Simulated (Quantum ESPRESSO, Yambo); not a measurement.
Two runs on Mg2Ge (Fm-3m).

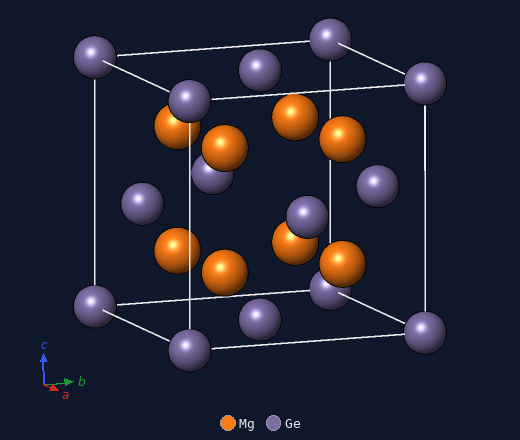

The structure (magnesium orange, germanium purple). Some periodic images of atoms are drawn too.

The database entry behind the starting cell differs from later determinations by our own check (0.1 to 0.3 % short, probably kX units), so it need not match the best structure at ambient conditions.

Symmetry: Fm-3m, No. 225, cubic system. Conventional cell: a = 6.378 Å, b = 6.378 Å, c = 6.378 Å, α = 90.00°, β = 90.00°, γ = 90.00°. Nearest to Mg lie 4 Ge at 2.76 Å. Nearest to Ge lie 8 Mg at 2.76 Å. Farther neighbours are not listed.

```xyz
3
Lattice="0.0000 3.1890 3.1890 3.1890 0.0000 3.1890 3.1890 3.1890 0.0000" Properties=species:S:1:pos:R:3 pbc="T T T"
Mg    1.5945    1.5945    1.5945
Mg    4.7835    4.7835    4.7835
Ge    0.0000    0.0000    0.0000
```

The cell and positions come from the Crystallography Open Database and are kept as given unless a step says otherwise.

The first (Yambo, G0W0 on PBE, norm-conserving files, 4×4×4 mesh, 131 bands, screening to 156.5 eV, Godby-Needs plasmon pole) moved the gap on the mesh from 0.13 eV to 0.45 eV.

Question: What gap does the second give (Yambo, G0W0 on PBE, norm-conserving files, 4×4×4 mesh, 291 bands, screening to 244.9 eV, Godby-Needs plasmon pole)?

0.54 eV, that is +0.09 eV from the first. More bands and a higher cutoff deepen the correlation part, unequally for the two edges.

In the G0W0 run levels were corrected at 2 k points alone, so a gap called «on the mesh» is the least over those, and an edge elsewhere would be missed.

The 4×4×4 mesh is coarse for this cell, which bears on the long-range parts of exchange and screening.

Wall times in the study that this comes from, which may hold more runs than are used here (PBE, Mg2Ge, 3 atoms, cutoff 116 Ry), all on 4 MPI ranks of Arm Neoverse V2, shared host:

| program | run | k-mesh | bands | wall time |
| --- | --- | --- | --- | --- |
| Quantum ESPRESSO's pw.x | SCF | 6×6×6 | – | 13 s |
| Quantum ESPRESSO's pw.x | states at fixed density | 4×4×4 | 291 | 49 s |

Each time is that of one step. Some steps read the files of earlier runs, which need not all be listed here.

[Paths, hosts, dates, memory and timing lines, banners, echoed tables and standing remarks are left out of the program output.]

[Logs are printed without paths, hosts, clocks, repeated set-up lines and the standing remarks that a program may print on its own settings, such as how far it seeks lower states.]

[Runs of the session that timed out or met a known fault of the program may be left out.]

[Hosts, paths, dates, database ids (printed as entryN), source tags and the programs' standing remarks are cut or masked in the printed files.]

[This study's Quantum ESPRESSO runs used version 7.5.]
